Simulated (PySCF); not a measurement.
**2-amino-1-fluorobenzene: geometry, NMR shifts, spin-spin couplings and electronic excitations, part 1 of 2**

Aim: predict the NMR shifts, spin-spin couplings and electronic excitations of 2-amino-1-fluorobenzene (`Nc1ccccc1F`).

Computed with PySCF 2.14.0, with density-fitted response routines of our own, on a single molecule in the gas phase. Atoms are numbered from 0 throughout.

**Measured values to compare with.**

From Viesser, Ducati, Tormena, Autschbach, PCCP 2018 (ESI), for a solution: 13C shift of C6 in CDCl3 against TMS 151.94 ppm.

G. Saielli, R. Bini, A. Bagno, Computational 19F NMR. 2. Organic compounds, RSC Adv. 2014, ESI (exp. from Berger-Braun-Kalinowski 1994 and Everett 1995) reports: 19F shift of F7 against CFCl3 (phase not stated) -135.9 ppm.

How close the calculation comes is told below.

## Step 1: The starting structure

14 atoms, charge 0, multiplicity 1; geometry from: GFN2-xTB.

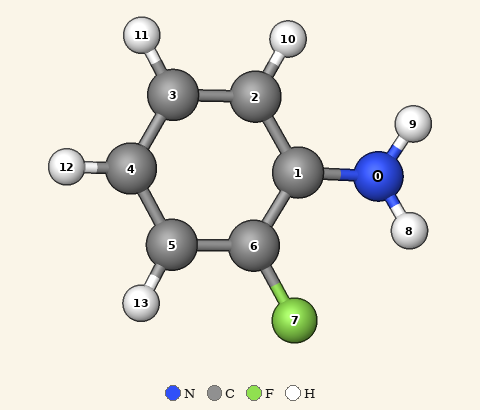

As it starts; nitrogen blue, carbon grey, fluorine green, hydrogen white, atoms numbered; sticks join atoms by distance.

## Step 2: Relaxing the molecule at PBE0-D3(BJ)/def2-SVP

The job: settings as JSON, then the geometry in Å.

```
{"job": {"xc": "PBE0", "basis": "def2-SVP", "d3": "d3bj", "grid": 1, "kind": "geom"}, "charge": 0, "multiplicity": 1}
N     -2.287275    -0.114053     0.045049
C     -0.913759    -0.064283     0.040093
C     -0.131060    -1.140680     0.458968
C      1.247312    -1.092588     0.374460
C      1.886628     0.028051    -0.127677
C      1.134731     1.114208    -0.545873
C     -0.237476     1.053742    -0.456857
F     -0.978982     2.126478    -0.851111
H     -2.767962     0.766422    -0.043985
H     -2.718619    -0.786818     0.655810
H     -0.624257    -2.018210     0.850957
H      1.828382    -1.939120     0.707961
H      2.962386     0.060992    -0.193200
H      1.599272     2.005387    -0.936761
```

Log:

```text
step   0  E = -386.14249444  max force = 0.015698
step   1  E = -386.14387370  max force = 0.003833
step   2  E = -386.14389504  max force = 0.001117
step   3  E = -386.14389864  max force = 0.001511
step   4  E = -386.14390917  max force = 0.000426
optimisation converged
```

Run time: 42 s. Hardware: 1 thread, shared host.

Step by step:

```csv
step,energy from step 0 (eV),largest force component (eV/Å)
0,0.0000,0.8072
1,-0.0375,0.1971
2,-0.0381,0.0574
3,-0.0382,0.0777
4,-0.0385,0.0219
```

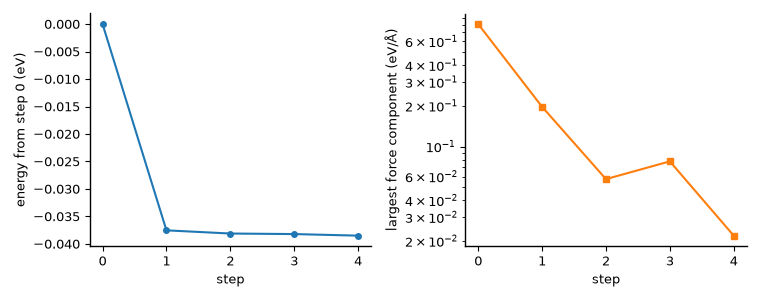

Energy and largest force along the relaxation.

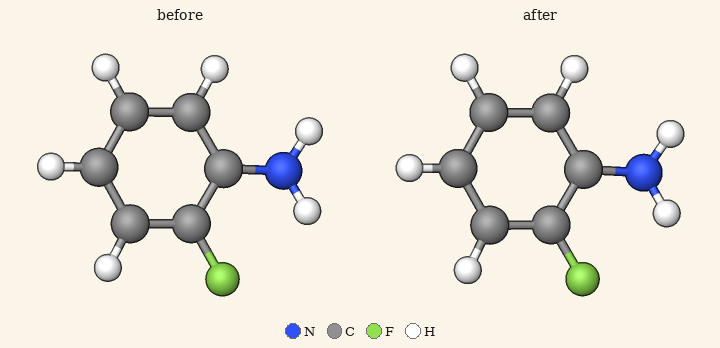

The geometry before (left) and after (right).

Distances of close pairs at the start and the end, largest changes first:

```csv
bond,before (Å),after (Å),change (Å)
C6–F7,1.362,1.344,-0.018
C5–H13,1.078,1.092,+0.013
C4–H12,1.078,1.091,+0.013
C2–H10,1.080,1.093,+0.013
C3–H11,1.080,1.092,+0.013
C2–C3,1.382,1.394,+0.012
C4–C5,1.386,1.397,+0.011
C3–C4,1.384,1.393,+0.009
```

The final coordinates are the input of the step that follows.

```csv
at the end point,value
point group (found at 0.08 Å tolerance),C1
"rotational constants (GHz, main isotopes)","3.332, 2.220, 1.333"
dipole moment (D),1.75
```

## Step 3: Nuclear shieldings: PBE0/pcSseg-1

The job: settings as JSON, then the geometry in Å.

```
{"job": {"kind": "nmr", "xc": "PBE0", "basis": "pcSseg-1"}, "charge": 0, "multiplicity": 1}
N     -2.405842    -0.086205     0.094754
C     -1.029633    -0.067102     0.083072
C     -0.237987    -1.142766     0.510867
C      1.152176    -1.088955     0.428913
C      1.792872     0.037559    -0.081858
C      1.024822     1.122871    -0.509812
C     -0.352686     1.054996    -0.422891
F     -1.105101     2.096021    -0.819033
H     -2.857619     0.815924     0.024991
H     -2.844954    -0.722671     0.745265
H     -0.730749    -2.033897     0.908538
H      1.739432    -1.944368     0.770512
H      2.881519     0.079249    -0.146364
H      1.479571     2.030707    -0.911038
```

With the program's defaults for keys left out, this is: GIAO PBE0/pcSseg-1 NMR shielding, non-relativistic, gas phase.

Log:

```text
coarse grid: 12384 points
cycle   1  E = -386.2583152275  dE =  1.402e+00  |g| = 5.323e-01  |ddm| = 3.722e+00
cycle   2  E = -386.2211927191  dE =  3.712e-02  |g| = 6.919e-01  |ddm| = 1.040e+00
cycle   3  E = -386.3155243854  dE = -9.433e-02  |g| = 1.105e-01  |ddm| = 6.070e-01
cycle   4  E = -386.3184842213  dE = -2.960e-03  |g| = 3.943e-02  |ddm| = 1.468e-01
cycle   5  E = -386.3188598475  dE = -3.756e-04  |g| = 1.268e-02  |ddm| = 4.766e-02
cycle   6  E = -386.3188951799  dE = -3.533e-05  |g| = 3.193e-03  |ddm| = 1.424e-02
cycle   7  E = -386.3188974275  dE = -2.248e-06  |g| = 7.599e-04  |ddm| = 3.159e-03
final grid: 122080 points
cycle   8  E = -386.3689926500  dE = -3.280e-05  |g| = 7.501e-03  |ddm| = 4.225e-02
cycle   9  E = -386.3689877257  dE =  4.924e-06  |g| = 9.344e-03  |ddm| = 1.539e-02
cycle  10  E = -386.3690059273  dE = -1.820e-05  |g| = 1.276e-03  |ddm| = 8.430e-03
cycle  11  E = -386.3690061963  dE = -2.690e-07  |g| = 1.856e-04  |ddm| = 1.261e-03
cycle  12  E = -386.3690062011  dE = -4.710e-09  |g| = 1.014e-04  |ddm| = 2.344e-04
cycle  13  E = -386.3690062037  dE = -2.637e-09  |g| = 2.666e-05  |ddm| = 1.233e-04
cycle  14  E = -386.3690062039  dE = -1.864e-10  |g| = 5.186e-06  |ddm| = 2.867e-05
converged SCF energy = -386.3690062039

GIAO shielding tensors (ppm)
atom      isotropic    diamagn.    paramagn.     s11        s22        s33       span
  0 N      201.687     314.712    -113.025    170.304    194.499    240.258     69.954
  1 C       44.368     255.297    -210.928    -25.530      8.996    149.639    175.169
  2 C       66.361     253.478    -187.117    -20.293     58.583    160.791    181.083
  3 C       54.709     253.190    -198.481    -54.046     43.720    174.453    228.499
  4 C       63.204     254.270    -191.066    -35.821     53.185    172.249    208.070
  5 C       64.224     256.553    -192.329    -22.463     49.538    165.597    188.060
  6 C       27.524     249.702    -222.178    -38.812     34.716     86.668    125.480
  7 F      324.600     475.727    -151.128    261.984    301.957    409.858    147.874
  8 H       27.741      31.239      -3.498     19.472     28.398     35.353     15.881
  9 H       28.384      30.313      -1.929     21.276     26.757     37.119     15.844
 10 H       24.602      31.161      -6.559     20.790     24.771     28.244      7.454
 11 H       24.252      29.913      -5.661     21.004     25.208     26.543      5.539
 12 H       24.601      29.981      -5.380     21.233     26.141     26.429      5.196
 13 H       24.212      29.721      -5.509     20.929     24.572     27.137      6.208
```

It took 22 s on 1 thread, shared host.

Shifts follow as δ = σ(reference) − σ, with reference shieldings (ppm) from runs at the same level and on the same kind of geometry: 1H TMS 31.27, 13C TMS 184.4, 19F CFCl3 177.2, 15N NH3 265.7. The references are single molecules in the gas phase, so shifts against H2O, NH3, PH3, H3PO4 or CFCl3 are not on the usual liquid scales and can be off by tens of ppm. Atoms listed in one row are averaged.

```csv
atoms,environment,σ (ppm),δ (ppm),δ scaled to CDCl3,measured
C6,aromatic carbon bearing fluorine,27.5,156.9,151.8,151.9 [a]
C1,aromatic carbon bearing nitrogen,44.4,140.0,135.5,–
C3,aromatic CH,54.7,129.7,125.4,–
C4,aromatic CH,63.2,121.2,117.2,–
C5,aromatic CH,64.2,120.2,116.2,–
C2,aromatic CH,66.4,118.0,114.1,–
H13,hydrogen on an aromatic CH,24.21,7.05,6.90,–
H11,hydrogen on an aromatic CH,24.25,7.02,6.86,–
H12,hydrogen on an aromatic CH,24.60,6.67,6.53,–
H10,hydrogen on an aromatic CH,24.60,6.67,6.53,–
"H8, H9",hydrogen on an aniline-type nitrogen,28.06,3.20,–,–
N0,aniline-type nitrogen,201.7,64.0,–,–
F7,aryl fluorine,324.6,-147.4,–,-135.9 [b]
```

The scaled column applies a straight-line fit of computed shieldings to shifts measured in CDCl3, and one for carbons that bear F (root-mean-square error 0.21 ppm for H, 2.0 ppm for C).

Measured values: [a] solution, CDCl3; Viesser, Ducati, Tormena, Autschbach, PCCP 2018 (ESI), against TMS; [b] G. Saielli, R. Bini, A. Bagno, Computational 19F NMR. 2. Organic compounds, RSC Adv. 2014, ESI (exp. from Berger-Braun-Kalinowski 1994 and Everett 1995), against CFCl3.

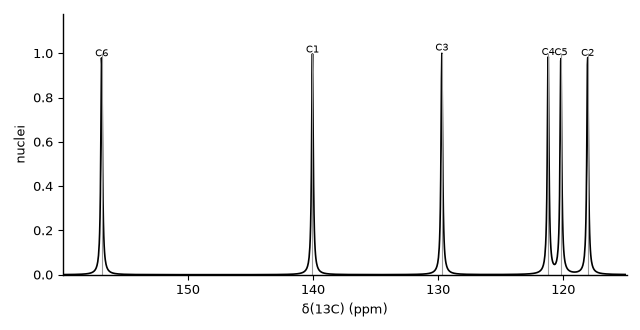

13C lines at the computed shifts, without couplings. Lines are broadened to a width of 0.16 ppm (Lorentzian).

The run also stored atomic charges by several schemes (e):

```csv
atoms,Mulliken,IAO,Hirshfeld,ESP fit
N0,-0.40,-0.51,-0.20,-0.75
C1,-0.06,0.09,0.03,0.20
C2,-0.07,-0.20,-0.08,-0.26
C3,-0.08,-0.15,-0.06,-0.23
C4,-0.09,-0.18,-0.07,-0.12
C5,-0.14,-0.18,-0.07,-0.33
C6,0.36,0.24,0.06,0.28
F7,-0.29,-0.28,-0.08,-0.19
```

Hirshfeld charges:

N0 -0.20; C1 0.03; C2 -0.08; C3 -0.06; C4 -0.07; C5 -0.07; C6 0.06; F7 -0.08; H8 0.12; H9 0.13; H10 0.05; H11 0.05; H12 0.05; H13 0.05

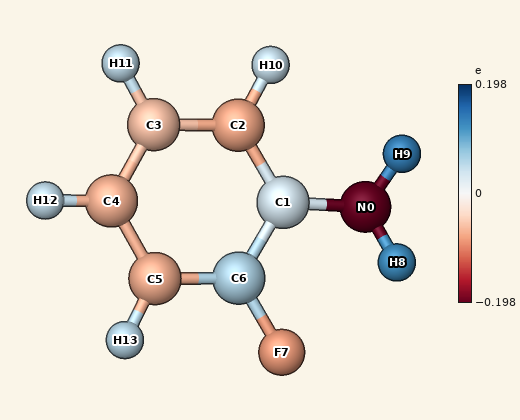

Hirshfeld charges, as colours on the atoms.

Mayer bond orders: N0–C1 1.19, C1–C2 1.34, C2–C3 1.46, C3–C4 1.44, C4–C5 1.39, C5–C6 1.49, C6–F7 0.89, C6–C1 1.29.

## Step 4: J couplings: B3LYP/pcJ-1

The job, as its differences from that of step 3:

```diff
@@ -1,2 +1,2 @@
-{"job": {"kind": "nmr", "xc": "PBE0", "basis": "pcSseg-1"}, "charge": 0, "multiplicity": 1}
+{"job": {"kind": "j", "xc": "B3LYP", "basis": "pcJ-1"}, "charge": 0, "multiplicity": 1}
 N     -2.405842    -0.086205     0.094754
```

Method: B3LYP/pcJ-1 indirect spin-spin coupling, non-relativistic, gas phase.

Log:

```text
coarse grid: 12384 points
cycle   1  E = -386.7199578865  dE =  1.297e+00  |g| = 6.017e-01  |ddm| = 3.614e+00
cycle   2  E = -386.6597335541  dE =  6.022e-02  |g| = 8.172e-01  |ddm| = 1.087e+00
cycle   3  E = -386.7886967517  dE = -1.290e-01  |g| = 1.341e-01  |ddm| = 6.631e-01
cycle   4  E = -386.7926613656  dE = -3.965e-03  |g| = 5.917e-02  |ddm| = 1.727e-01
cycle   5  E = -386.7935275387  dE = -8.662e-04  |g| = 1.709e-02  |ddm| = 6.232e-02
cycle   6  E = -386.7935916655  dE = -6.413e-05  |g| = 4.105e-03  |ddm| = 1.674e-02
cycle   7  E = -386.7935951986  dE = -3.533e-06  |g| = 1.035e-03  |ddm| = 3.767e-03
final grid: 122080 points
cycle   8  E = -386.8574992662  dE = -1.426e-04  |g| = 6.643e-03  |ddm| = 2.998e-02
cycle   9  E = -386.8574916660  dE =  7.600e-06  |g| = 9.103e-03  |ddm| = 1.170e-02
cycle  10  E = -386.8575080794  dE = -1.641e-05  |g| = 1.254e-03  |ddm| = 7.267e-03
cycle  11  E = -386.8575082931  dE = -2.137e-07  |g| = 6.158e-04  |ddm| = 1.478e-03
cycle  12  E = -386.8575083713  dE = -7.822e-08  |g| = 1.984e-04  |ddm| = 5.920e-04
cycle  13  E = -386.8575083813  dE = -1.005e-08  |g| = 1.666e-05  |ddm| = 1.902e-04
cycle  14  E = -386.8575083814  dE = -4.411e-11  |g| = 9.186e-06  |ddm| = 2.089e-05
converged SCF energy = -386.8575083814

Indirect spin-spin couplings (Hz)
  i      j    bonds     total        FC       PSO       DSO        SD
  0 N    1 C    1    -15.227   -17.495     2.213    -0.109     0.164
  0 N    2 C    2     -2.832    -2.627     0.227     0.007    -0.439
  0 N    3 C    3     -1.050    -1.155    -0.082     0.031     0.156
  0 N    4 C    4     -0.833    -0.434     0.045     0.029    -0.473
  0 N    5 C    3      0.045     0.018    -0.132     0.034     0.125
  0 N    6 C    2     -1.534    -1.439     0.270    -0.007    -0.359
  0 N    7 F    3     -1.591    -2.674     1.722    -0.022    -0.616
  0 N    8 H    1    -87.808   -84.831    -2.368    -0.337    -0.271
  0 N    9 H    1    -86.922   -83.634    -2.669    -0.313    -0.306
  0 N   10 H    3     -2.272    -2.417     0.105    -0.008     0.048
  0 N   11 H    4     -0.410    -0.410    -0.146     0.131     0.014
  0 N   12 H    5      0.390     0.373    -0.114     0.140    -0.009
  0 N   13 H    4     -0.942    -0.954    -0.154     0.150     0.016
  1 C    2 C    1     69.244    75.426    -6.487     0.305         -
  1 C    3 C    2      0.532     0.619    -0.110     0.022         -
  1 C    4 C    3      5.289     5.050     0.214     0.025         -
  1 C    5 C    2      6.273     6.183     0.068     0.022         -
  1 C    6 C    1     76.825    82.676    -6.235     0.384         -
  1 C    7 F    2      9.639    22.227   -15.859    -0.005     3.276
  1 C    8 H    2     -0.552     0.096    -0.300    -0.349         -
  1 C    9 H    2      0.759     1.416    -0.254    -0.402         -
  1 C   10 H    2     -0.190     0.939    -0.992    -0.136         -
  1 C   11 H    3      9.567     9.674     0.293    -0.400         -
  1 C   12 H    4     -1.532    -1.469     0.294    -0.356         -
  1 C   13 H    3      5.547     5.580     0.391    -0.423         -
  2 C    3 C    1     66.627    73.393    -7.002     0.237         -
  2 C    4 C    2     -0.693    -0.546    -0.139    -0.009         -
  2 C    5 C    3      4.732     4.607     0.115     0.011         -
  2 C    6 C    2      4.582     4.554    -0.026     0.054         -
  2 C    7 F    3      2.293     0.906     2.583    -0.341    -0.856
  2 C    8 H    3      8.601     8.724     0.441    -0.564         -
  2 C    9 H    3      3.490     3.925    -0.493     0.058         -
  2 C   10 H    1    163.526   161.972     0.608     0.947         -
  2 C   11 H    2      2.380     3.565    -0.894    -0.292         -
  2 C   12 H    3      9.461     9.605     0.335    -0.479         -
  2 C   13 H    4     -1.087    -1.037     0.367    -0.416         -
  3 C    4 C    1     63.093    69.911    -7.045     0.227         -
  3 C    5 C    2     -1.036    -0.979    -0.054    -0.003         -
  3 C    6 C    3      7.988     7.589     0.352     0.047         -
  3 C    7 F    4      6.290     0.441     0.442    -0.304     5.712
  3 C    8 H    4      1.342     1.403     0.329    -0.390         -
  3 C    9 H    4     -0.201    -0.179     0.243    -0.265         -
  3 C   10 H    2      0.222     1.431    -0.906    -0.303         -
  3 C   11 H    1    166.701   165.488     0.362     0.851         -
  3 C   12 H    2      1.527     2.735    -0.868    -0.340         -
  3 C   13 H    3      8.982     9.123     0.342    -0.483         -
  4 C    5 C    1     63.933    70.404    -6.712     0.240         -
  4 C    6 C    2      2.258     2.240    -0.019     0.038         -
  4 C    7 F    3      3.618     6.781    -0.563    -0.334    -2.266
  4 C   10 H    3      9.332     9.483     0.329    -0.480         -
  4 C   11 H    2      1.461     2.653    -0.863    -0.328         -
  4 C   12 H    1    171.266   169.919     0.492     0.855         -
  4 C   13 H    2     -0.257     0.840    -0.774    -0.323         -
  5 C    6 C    1     81.451    88.066    -6.942     0.327         -
  5 C    7 F    2     16.395    28.377   -16.414    -0.117     4.549
  5 C    9 H    4      0.611     0.616     0.403    -0.409         -
  5 C   10 H    4     -1.354    -1.281     0.342    -0.415         -
  5 C   11 H    3      9.184     9.323     0.338    -0.477         -
  5 C   12 H    2      2.161     3.296    -0.843    -0.292         -
  5 C   13 H    1    167.381   166.086     0.336     0.960         -
  6 C    7 F    1   -299.245  -306.732     0.240     0.975     6.273
  6 C    8 H    3      3.880     4.095    -0.345     0.131         -
  6 C    9 H    3      7.003     7.148     0.372    -0.518         -
  6 C   10 H    3      9.308     9.379     0.314    -0.385         -
  6 C   11 H    4     -1.899    -1.890     0.323    -0.332         -
  6 C   12 H    3     11.507    11.565     0.328    -0.386         -
  6 C   13 H    2     -5.043    -3.840    -1.083    -0.120         -
  7 F    8 H    4     -1.753    -0.695    -2.476     1.752    -0.333
  7 F    9 H    4      1.281     2.146     1.104    -1.796    -0.173
  7 F   10 H    4      8.709     8.720     1.625    -1.480    -0.155
  7 F   11 H    5     -1.087    -0.420     0.907    -1.408    -0.167
  7 F   12 H    4      4.300     4.701     1.076    -1.347    -0.130
  7 F   13 H    3     11.793    15.217    -2.612     0.013    -0.826
  8 H    9 H    2      0.080    -0.652     5.812    -5.081         -
  8 H   10 H    4     -0.207    -0.061     1.899    -2.045         -
  8 H   11 H    5      0.417     0.522     1.419    -1.523         -
  9 H   10 H    4     -0.192    -0.242    -1.478     1.528         -
  9 H   12 H    6     -0.213    -0.113     1.181    -1.281         -
  9 H   13 H    5      0.737     0.846     1.516    -1.625         -
 10 H   11 H    3      8.720     8.958     0.049    -0.287         -
 10 H   12 H    4      1.213     1.330     1.665    -1.781         -
 10 H   13 H    5      0.199     0.332     1.683    -1.816         -
 11 H   12 H    3      8.319     8.564     0.193    -0.438         -
 11 H   13 H    4      1.036     1.151     1.692    -1.807         -
 12 H   13 H    3      8.982     9.195     0.191    -0.404         -
```

Run time: 72 s. Hardware: 1 thread, shared host.

Couplings of 1 Hz or more, nine at most for each number of bonds, with means over like pairs (isotopes 13C, 19F, 1H, 15N):

```csv
pair,bonds,J (Hz),Fermi contact (Hz),dihedral (°),measured size
C6–F7,1,-299.2,-306.7,–,237.5
C4–H12,1,171.3,169.9,–,–
C5–H13,1,167.4,166.1,–,–
C3–H11,1,166.7,165.5,–,–
C2–H10,1,163.5,162.0,–,–
N0–H8,1,-87.4,-84.2,–,–
C5–C6,1,81.5,88.1,–,–
C1–C6,1,76.8,82.7,–,–
C1–C2,1,69.2,75.4,–,–
C5–F7,2,16.4,28.4,–,18.4
C1–F7,2,9.6,22.2,–,12.7
C1–C5,2,6.3,6.2,–,–
C6–H13,2,-5.0,-3.8,–,–
C2–C6,2,4.6,4.6,–,–
N0–C2,2,-2.8,-2.6,–,–
C2–H11,2,2.4,3.6,–,–
C4–C6,2,2.3,2.2,–,–
C5–H12,2,2.2,3.3,–,–
F7–H13,3,11.8,15.2,0,–
C6–H12,3,11.5,11.6,180,–
C1–H11,3,9.6,9.7,-180,–
C2–H12,3,9.5,9.6,-180,–
C4–H10,3,9.3,9.5,180,–
C6–H10,3,9.3,9.4,-180,–
C5–H11,3,9.2,9.3,-180,–
C3–H13,3,9.0,9.1,180,–
H12–H13,3,9.0,9.2,0,–
F7–H10,4,8.7,8.7,–,–
C3–F7,4,6.3,0.4,–,3.6
F7–H12,4,4.3,4.7,–,–
C6–H11,4,-1.9,-1.9,–,–
C1–H12,4,-1.5,-1.5,–,–
C5–H10,4,-1.4,-1.3,–,–
H10–H12,4,1.2,1.3,–,–
C2–H13,4,-1.1,-1.0,–,–
H11–H13,4,1.0,1.2,–,–
```

Measured values: liquid or solution; F. J. Weigert, PhD thesis, Caltech 1968 (Carbon-13 magnetic resonance spectroscopy).

The spin-dipole term was solved for some atoms only; pairs without it lack that part.

Quadrupole couplings from the field gradients of the same density:

```csv
atom,isotope,eQq/h (MHz),η
N0,14N,-5.408,0.12
```

Joined with the shifts from before (PBE0/pcSseg-1, scaled to CDCl3 for protons on carbon, raw for the others), the couplings predict the line list below for 400 MHz. H–H couplings in it are scaled by factors fitted to measured ones, so they differ from the table.

1H NMR δ 6.90 (m, 1H), 6.86 (m, 1H), 6.53 (m, 1H), 6.53 (m, 1H), 3.20 (br s, 2H).

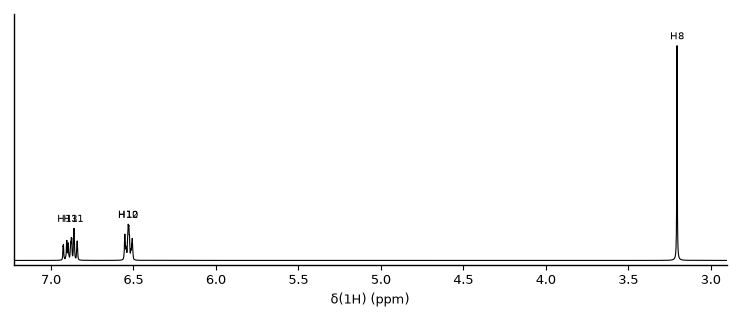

Simulated proton spectrum at 400 MHz, by exact diagonalisation of each spin system; lines 1.2 Hz wide, exchangeable protons uncoupled.

(Continued in part 2 of 2.)
